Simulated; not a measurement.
# Formation energy of V_I in CaI₂

An I vacancy (V_I) in CaI₂ (P3̄m1), in a supercell of 54 atoms, by PBEsol. Formation energies are given with chemical potentials of the pure elements. For I this is the I-rich limit, where the defect costs the most; under Ca-rich conditions every energy is 2.45 eV lower. Each straight piece belongs to one charge state, whose charge is the slope; dots mark the transition levels.

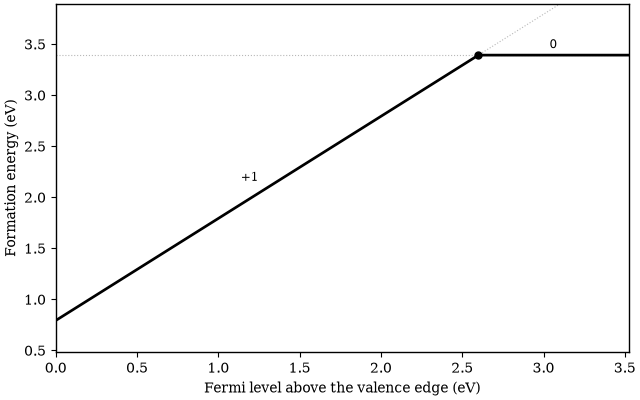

From the valence edge to the conduction edge the lowest charge state goes +1 → 0. The transition level is ε(+1/0) = 2.60 eV above the valence edge.

| charge state | formation energy at the valence edge (eV) | at the conduction edge (eV) |
| --- | --- | --- |
| +1 | 0.79 | 4.32 |
| 0 | 3.39 | 3.39 |

Charge states from +1 to −1 were run. In charge state −1 carriers would sit in a band of the host, so it is left out. Charged states carry corrections for the periodic images and the potential's zero, of up to 0.07 eV. PBEsol gives a gap of 3.52 eV, probably less than the measured one, and it can misplace deep levels by an eV or more.

Unless a measurement is named, the values are calculated.

Wall times in the study that this comes from, which may hold more runs than are used here, on shared hosts:

| run | level | formula | atoms | charge | k-mesh | cutoff | hardware | wall time |
| --- | --- | --- | --- | --- | --- | --- | --- | --- |
| relaxation of atoms | PBEsol | Ca18I35 | 53 | -1 | 1×1×1 | 420 eV | 1 × NVIDIA H100 80GB HBM3 with 5 threads of AMD EPYC 7R13 (Zen 3) | 12 s |
| relaxation of atoms | PBEsol, spin-polarised | Ca18I35 | 53 | 0 | 1×1×1 | 420 eV | 1 × NVIDIA H100 80GB HBM3 with 5 threads of AMD EPYC 7R13 (Zen 3) | 11 s |
| relaxation of atoms | PBEsol | Ca18I35 | 53 | +1 | 1×1×1 | 420 eV | 1 × NVIDIA H100 80GB HBM3 with 5 threads of AMD EPYC 7R13 (Zen 3) | 9.8 s |
| relaxation of atoms | PBEsol | CaI2 | 3 | 0 | 3×3×2 | 420 eV | 5 threads of AMD EPYC 7R13 (Zen 3) | 0.83 s |
| SCF, from a saved state | PBEsol | Ca18I35 | 53 | -1 | 1×1×1 | 420 eV | 1 × NVIDIA H100 80GB HBM3 with 5 threads of AMD EPYC 7R13 (Zen 3) | 6 s |
| SCF and fields at the nuclei, from a saved state | PBEsol, spin-polarised | Ca18I35 | 53 | 0 | 1×1×1 | 420 eV | 1 × NVIDIA H100 80GB HBM3 with 5 threads of AMD EPYC 7R13 (Zen 3) | 15 s |
| SCF, from a saved state | PBEsol | Ca18I35 | 53 | +1 | 1×1×1 | 420 eV | 1 × NVIDIA H100 80GB HBM3 with 5 threads of AMD EPYC 7R13 (Zen 3) | 4.5 s |
| SCF and bands | PBEsol | CaI2 | 3 | 0 | 3×3×2 | 420 eV | 5 threads of AMD EPYC 7R13 (Zen 3) | 8 s |
| place-levels (post-processing) | PBEsol | Ca18I35 | 53 | 0 | – | – | 5 threads of AMD EPYC 7R13 (Zen 3) | 0.16 s |

Each time is that of one step. Some steps read the files of earlier runs, which need not all be listed here.
